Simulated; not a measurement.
# CaO: vibrational heat capacity

Lime (CaO) in the cubic space group Fm3̄m, a = 4.767 Å. The phonons behind the curve were computed with PBEsol by density-functional perturbation theory on 4 × 4 × 4 wavevectors (a plane-wave cutoff of 420 eV and 8 × 8 × 8 k-points), at the computed lattice constants.

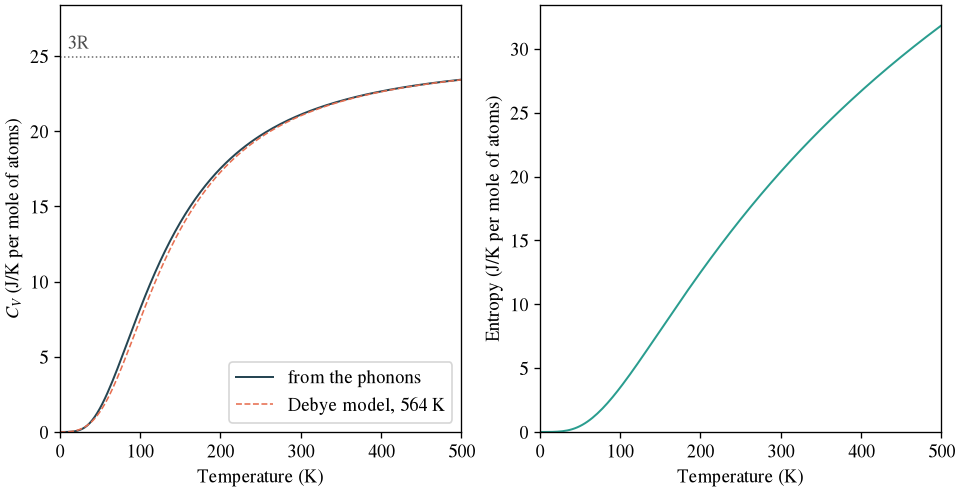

At 300 K the heat capacity is 21.1 J/K per mole of atoms, 85 % of the classical 3R = 24.9. Half of 3R is reached at 135 K and 90 % at 382 K. The highest phonon frequency is 551 cm⁻¹, which corresponds to 793 K: far below that temperature the stiffest modes are hardly excited. The dashed line is a Debye model with 564 K, taken from the second moment of the spectrum. It departs most near 94 K, where it is 0.7 J/K lower than the sum over the computed modes. The vibrational entropy at 300 K is 20.4 J/K per mole of atoms. All of this is harmonic, at constant volume.

Cost of the run (DFPT phonons and Raman tensors, PBEsol, CaO, 2 atoms, k-mesh 8×8×8, cutoff 420 eV, q-mesh 4×4×4): 100 s of wall time on 4 threads of Intel Xeon Platinum 8375C at 2.90GHz (Ice Lake), shared host.
